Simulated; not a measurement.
# CH₉GeNSi: one molecule under many settings

Aim: run CH₉GeNSi under a spread of inputs, and see what each costs and gives.

Program: an electronic-structure code, Gaussian basis. Level of theory: the settings change from run to run. These are calculated values, not measurements.

### 1 The geometry

The geometry comes from an earlier relaxation with PBE0-D4 in a triple-zeta def2 set; it is a stationary point, not always the lowest conformer.

SMILES `[CH3][GeH2][NH][SiH3]`, 13 atoms, charge 0, spin multiplicity 1.

Atoms are counted from 1 here; the program's logs count them from 0.

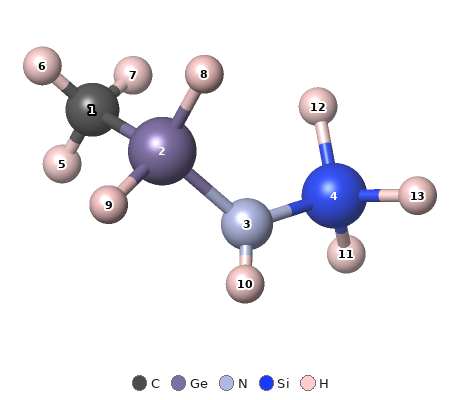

The structure; carbon dark grey, germanium purple, nitrogen light blue, silicon blue, hydrogen pink; atoms are numbered from 1 in the order of the file.

### 2 rPW86-PBE/def2-mTZVP

Set apart from the defaults: multiplicity 3.

File in.yaml:

```yaml
crystal:
  periodic: [false, false, false]
  atoms:
    - {symbol: C, position_ang: [-0.163423, 1.854785, -0.807884]}
    - {symbol: Ge, position_ang: [-0.990200, 0.620776, 0.450504]}
    - {symbol: N, position_ang: [-0.456228, -1.105715, 0.074696]}
    - {symbol: Si, position_ang: [1.115343, -1.755458, 0.291146]}
    - {symbol: H, position_ang: [-0.461759, 1.603898, -1.826452]}
    - {symbol: H, position_ang: [-0.463553, 2.881716, -0.592066]}
    - {symbol: H, position_ang: [0.923024, 1.786961, -0.734081]}
    - {symbol: H, position_ang: [-0.582489, 0.985611, 1.894015]}
    - {symbol: H, position_ang: [-2.525858, 0.622879, 0.326605]}
    - {symbol: H, position_ang: [-1.212106, -1.739629, -0.133001]}
    - {symbol: H, position_ang: [1.579421, -2.511373, -0.906355]}
    - {symbol: H, position_ang: [2.025896, -0.600394, 0.520568]}
    - {symbol: H, position_ang: [1.232431, -2.678953, 1.457205]}
basis:
  gaussian: {orbitals: def2-mTZVP}
magnetization: {spin_polarized: true, initial_magnetization: 2}
hamiltonian: {xc: {name: rPW86-PBE}}
output: {forces: true}
```

Launch:

```
$ dft run in.yaml --threads 4 --pin off --events-out ev --progress --plain --max-ram 10444MiB
```

The log of the run (excerpt; [...] marks lines left out):

```text
Functional definition: rPW86-PBE
  name "rPW86-PBE"
  cite "Murray, Lee & Langreth, J. Chem. Theory Comput. 5, 2754 (2009) doi:10.1021/ct900365q"
  cite "Perdew, Burke & Ernzerhof, Phys. Rev. Lett. 77, 3865 (1996) doi:10.1103/PhysRevLett.77.3865"
  parent pbe
[...]
1275 factors; their error is unknown
[...]
mean field -67102.16294956 eV, -2465.9590049166 hartree, gradient 5.0e-5 eV, S^2 2.003315; 4 other end points of the search recorded, 0 dependent functions left out
[...]
reference -67102.16309084 eV, -2465.9590101088 hartree; 35, 33 occupied and 88, 90 virtual orbitals, 1275 factors
Total energy: -67102.16309084 eV, -2465.9590101088 hartree
Atom 0 at    -0.163423     1.854785    -0.807884 Å, force     0.405467     0.568230    -0.466121 eV/Å
Atom 1 at    -0.990200     0.620776     0.450504 Å, force    -1.124570     2.262621     0.822391 eV/Å
Atom 2 at    -0.456228    -1.105715     0.074696 Å, force    -0.402740    -0.115212    -0.018451 eV/Å
Atom 3 at     1.115343    -1.755458     0.291146 Å, force     3.090758    -1.239090     0.184665 eV/Å
Atom 4 at    -0.461759     1.603898    -1.826452 Å, force    -0.044922    -0.042870    -0.088934 eV/Å
Atom 5 at    -0.463553     2.881716    -0.592066 Å, force    -0.076760     0.135945     0.021852 eV/Å
Atom 6 at     0.923024     1.786961    -0.734081 Å, force     0.065902    -0.015986    -0.011986 eV/Å
Atom 7 at    -0.582489     0.985611     1.894015 Å, force     0.078340     0.042818     0.169928 eV/Å
Atom 8 at    -2.525858     0.622879     0.326605 Å, force    -0.094411    -0.026689    -0.006235 eV/Å
Atom 9 at    -1.212106    -1.739629    -0.133001 Å, force    -1.432799    -1.537440    -0.639300 eV/Å
Atom 10 at     1.579421    -2.511373    -0.906355 Å, force    -0.121089    -0.079967    -0.123597 eV/Å
Atom 11 at     2.025896    -0.600394     0.520568 Å, force    -0.189793     0.151609     0.032378 eV/Å
Atom 12 at     1.232431    -2.678953     1.457205 Å, force    -0.153384    -0.103969     0.123411 eV/Å
Dipole moment:    -0.136547     0.389236    -0.101642 e Å
```

Run time: 4.2 s. Hardware: 4 threads of Intel Xeon 6975P-C, shared host; peak memory 0.38 GiB.

Largest force 3.335 eV/Å, dipole 2.04 D, ⟨S²⟩ 2.003.

### 3 r2SCANh/def2-mTZVP

Set apart from the defaults: coordinates scaled by 0.92, D3(BJ) with three-body dispersion.

File in.yaml:

```yaml
crystal:
  periodic: [false, false, false]
  atoms:
    - {symbol: C, position_ang: [-0.150349, 1.706402, -0.743253]}
    - {symbol: Ge, position_ang: [-0.910984, 0.571114, 0.414464]}
    - {symbol: N, position_ang: [-0.419730, -1.017258, 0.068721]}
    - {symbol: Si, position_ang: [1.026116, -1.615021, 0.267854]}
    - {symbol: H, position_ang: [-0.424818, 1.475586, -1.680335]}
    - {symbol: H, position_ang: [-0.426469, 2.651178, -0.544701]}
    - {symbol: H, position_ang: [0.849182, 1.644004, -0.675354]}
    - {symbol: H, position_ang: [-0.535890, 0.906762, 1.742494]}
    - {symbol: H, position_ang: [-2.323790, 0.573048, 0.300476]}
    - {symbol: H, position_ang: [-1.115137, -1.600458, -0.122361]}
    - {symbol: H, position_ang: [1.453068, -2.310464, -0.833846]}
    - {symbol: H, position_ang: [1.863825, -0.552363, 0.478922]}
    - {symbol: H, position_ang: [1.133837, -2.464637, 1.340629]}
basis:
  gaussian: {orbitals: def2-mTZVP}
hamiltonian: {xc: {name: r2SCANh}, dispersion: d3bjatm}
```

The command is unchanged.

The log of the run (excerpt; [...] marks lines left out):

```text
Functional definition: r2SCANh
  name "r2SCANh"
  cite "Bursch, Neugebauer, Ehlert & Grimme, J. Chem. Phys. 156, 134105 (2022) doi:10.1063/5.0086040"
  cite "Furness, Kaplan, Ning, Perdew & Sun, J. Phys. Chem. Lett. 11, 8208 (2020) doi:10.1021/acs.jpclett.0c02405"
  cite "Furness, Kaplan, Ning, Perdew & Sun, J. Phys. Chem. Lett. 11, 9248 (2020) doi:10.1021/acs.jpclett.0c03077"
  parent r2scan
[...]
1178 factors; integrals over basis functions are off by at most 1.0e-3 eV
[...]
mean field -67065.63156981 eV, -2464.6165014728 hartree, gradient 3.5e-5 eV, S^2 0.000000; 0 other end points of the search recorded, 0 dependent functions left out
reference -67065.63158251 eV, -2464.6165019394 hartree; 34, 34 occupied and 89, 89 virtual orbitals, 1178 factors
Total energy: -67065.72242976 eV, -2464.6198405143 hartree
```

Run time: 1.4 s. Hardware: 4 threads of Intel Xeon 6975P-C, shared host; peak memory 0.33 GiB.

### 4 revPBE/def2-mTZVP

Set apart from the defaults: charge -1, multiplicity 2, the search for lower states set to full.

File in.yaml:

```yaml
crystal:
  periodic: [false, false, false]
  atoms:
    - {symbol: C, position_ang: [-0.163423, 1.854785, -0.807884]}
    - {symbol: Ge, position_ang: [-0.990200, 0.620776, 0.450504]}
    - {symbol: N, position_ang: [-0.456228, -1.105715, 0.074696]}
    - {symbol: Si, position_ang: [1.115343, -1.755458, 0.291146]}
    - {symbol: H, position_ang: [-0.461759, 1.603898, -1.826452]}
    - {symbol: H, position_ang: [-0.463553, 2.881716, -0.592066]}
    - {symbol: H, position_ang: [0.923024, 1.786961, -0.734081]}
    - {symbol: H, position_ang: [-0.582489, 0.985611, 1.894015]}
    - {symbol: H, position_ang: [-2.525858, 0.622879, 0.326605]}
    - {symbol: H, position_ang: [-1.212106, -1.739629, -0.133001]}
    - {symbol: H, position_ang: [1.579421, -2.511373, -0.906355]}
    - {symbol: H, position_ang: [2.025896, -0.600394, 0.520568]}
    - {symbol: H, position_ang: [1.232431, -2.678953, 1.457205]}
basis:
  gaussian: {orbitals: def2-mTZVP}
total_charge: -1
magnetization: {spin_polarized: true, initial_magnetization: 1}
hamiltonian: {xc: {name: revPBE}}
scf: {lower_state_search: full}
output: {forces: true}
```

Launched as before.

The log of the run (excerpt; [...] marks lines left out):

```text
Functional definition: revPBE
  name "revPBE"
  cite "Zhang & Yang, Phys. Rev. Lett. 80, 890 (1998) doi:10.1103/PhysRevLett.80.890"
  cite "Perdew, Burke & Ernzerhof, Phys. Rev. Lett. 77, 3865 (1996) doi:10.1103/PhysRevLett.77.3865"
[...]
1275 factors; their error is unknown
[...]
mean field -67062.46387837 eV, -2464.5000909593 hartree, gradient 1.6e-5 eV, S^2 0.751614; 13 other end points of the search recorded, 0 dependent functions left out
[...]
reference -67062.46394160 eV, -2464.5000932833 hartree; 35, 34 occupied and 88, 89 virtual orbitals, 1275 factors
Total energy: -67062.46394160 eV, -2464.5000932833 hartree
Atom 0 at    -0.163423     1.854785    -0.807884 Å, force     0.041690     0.504080    -0.110061 eV/Å
Atom 1 at    -0.990200     0.620776     0.450504 Å, force     0.133667     0.022212     0.447347 eV/Å
[...]
Atom 3 at     1.115343    -1.755458     0.291146 Å, force     0.653063    -0.933805     0.106185 eV/Å
Atom 4 at    -0.461759     1.603898    -1.826452 Å, force    -0.054444    -0.083018    -0.292723 eV/Å
Atom 5 at    -0.463553     2.881716    -0.592066 Å, force    -0.040557     0.551525    -0.070181 eV/Å
Atom 6 at     0.923024     1.786961    -0.734081 Å, force     0.207853    -0.053225    -0.026241 eV/Å
Atom 7 at    -0.582489     0.985611     1.894015 Å, force    -0.002378     0.328319     0.366791 eV/Å
Atom 8 at    -2.525858     0.622879     0.326605 Å, force    -0.449738     0.032130    -0.071155 eV/Å
Atom 9 at    -1.212106    -1.739629    -0.133001 Å, force    -0.968711    -1.038898    -0.322821 eV/Å
Atom 10 at     1.579421    -2.511373    -0.906355 Å, force     0.196271    -0.237782    -0.308173 eV/Å
Atom 11 at     2.025896    -0.600394     0.520568 Å, force     0.111866     0.471024     0.105311 eV/Å
Atom 12 at     1.232431    -2.678953     1.457205 Å, force     0.231536    -0.286428     0.318297 eV/Å
Dipole moment:    -0.486025     1.116319    -0.074432 e Å
```

It took 6.5 s on 4 threads of Intel Xeon 6975P-C, shared host; peak memory 0.34 GiB.

Largest force 1.457 eV/Å, ⟨S²⟩ 0.752.

### 5 RPBE/def2-TZVPD

Set apart from the defaults: atoms shaken by 0.15 Å, finite nuclei, a point charge of 0.50 e beside it.

File in.yaml:

```yaml
crystal:
  periodic: [false, false, false]
  atoms:
    - {symbol: C, position_ang: [-0.146875, 1.898286, -0.632712]}
    - {symbol: Ge, position_ang: [-0.957727, 0.652500, 0.478689]}
    - {symbol: N, position_ang: [-0.497673, -0.915957, 0.190948]}
    - {symbol: Si, position_ang: [1.085393, -1.839502, 0.233921]}
    - {symbol: H, position_ang: [-0.549467, 1.418098, -1.486982]}
    - {symbol: H, position_ang: [-0.634216, 2.871269, -0.309749]}
    - {symbol: H, position_ang: [0.833837, 1.684623, -0.757480]}
    - {symbol: H, position_ang: [-0.456908, 1.199202, 2.088588]}
    - {symbol: H, position_ang: [-2.626979, 0.275151, 0.233790]}
    - {symbol: H, position_ang: [-1.292999, -1.686733, -0.125536]}
    - {symbol: H, position_ang: [1.874760, -2.656138, -0.678100]}
    - {symbol: H, position_ang: [2.192643, -0.446234, 0.533036]}
    - {symbol: H, position_ang: [1.179398, -2.710069, 1.669177]}
basis:
  gaussian: {orbitals: def2-TZVPD, nuclear_model: gaussian, point_charges: [{charge: 0.50, position_ang: [7.055, 0.060, 0.980]}]}
hamiltonian: {xc: {name: RPBE}}
output: {forces: true}
```

Launched as before.

The log of the run (excerpt; [...] marks lines left out):

```text
Functional definition: RPBE
  name "RPBE"
  cite "Hammer, Hansen & Nørskov, Phys. Rev. B 59, 7413 (1999) doi:10.1103/PhysRevB.59.7413"
  cite "Perdew, Burke & Ernzerhof, Phys. Rev. Lett. 77, 3865 (1996) doi:10.1103/PhysRevLett.77.3865"
[...]
1460 factors; their error is unknown
[...]
mean field -67064.53357417 eV, -2464.5761508771 hartree, gradient 5.7e-5 eV, S^2 0.000000; 0 other end points of the search recorded, 0 dependent functions left out
[...]
reference -67064.53363864 eV, -2464.5761532466 hartree; 34, 34 occupied and 218, 218 virtual orbitals, 1460 factors
Total energy: -67064.53363864 eV, -2464.5761532466 hartree
Atom 0 at    -0.146875     1.898286    -0.632712 Å, force    -3.478049     1.685281     0.195371 eV/Å
Atom 1 at    -0.957727     0.652500     0.478689 Å, force    -3.590884     4.477632     4.690008 eV/Å
[...]
Atom 3 at     1.085393    -1.839502     0.233921 Å, force     0.847635     3.002209     4.115075 eV/Å
Atom 4 at    -0.549467     1.418098    -1.486982 Å, force    -0.941042     0.536232    -2.062459 eV/Å
Atom 5 at    -0.634216     2.871269    -0.309749 Å, force     1.254133    -0.600952    -0.999877 eV/Å
Atom 6 at     0.833837     1.684623    -0.757480 Å, force     3.693218     0.330008     0.321600 eV/Å
Atom 7 at    -0.456908     1.199202     2.088588 Å, force    -0.873389    -0.754651    -1.422325 eV/Å
Atom 8 at    -2.626979     0.275151     0.233790 Å, force     1.474716     1.134438     0.407567 eV/Å
Atom 9 at    -1.292999    -1.686733    -0.125536 Å, force     2.223393     2.726632     1.149001 eV/Å
Atom 10 at     1.874760    -2.656138    -0.678100 Å, force    -0.331024    -0.357510    -1.131683 eV/Å
Atom 11 at     2.192643    -0.446234     0.533036 Å, force    -1.419234    -1.994820    -0.455255 eV/Å
Atom 12 at     1.179398    -2.710069     1.669177 Å, force    -0.264242     0.935148    -1.776665 eV/Å
Dipole moment:    -0.306396    -0.192996    -0.453346 e Å
```

It took 1.7 s on 4 threads of Intel Xeon 6975P-C, shared host; peak memory 0.38 GiB.

Largest force 11.614 eV/Å, dipole 2.79 D.

[end of part 1 of 2]
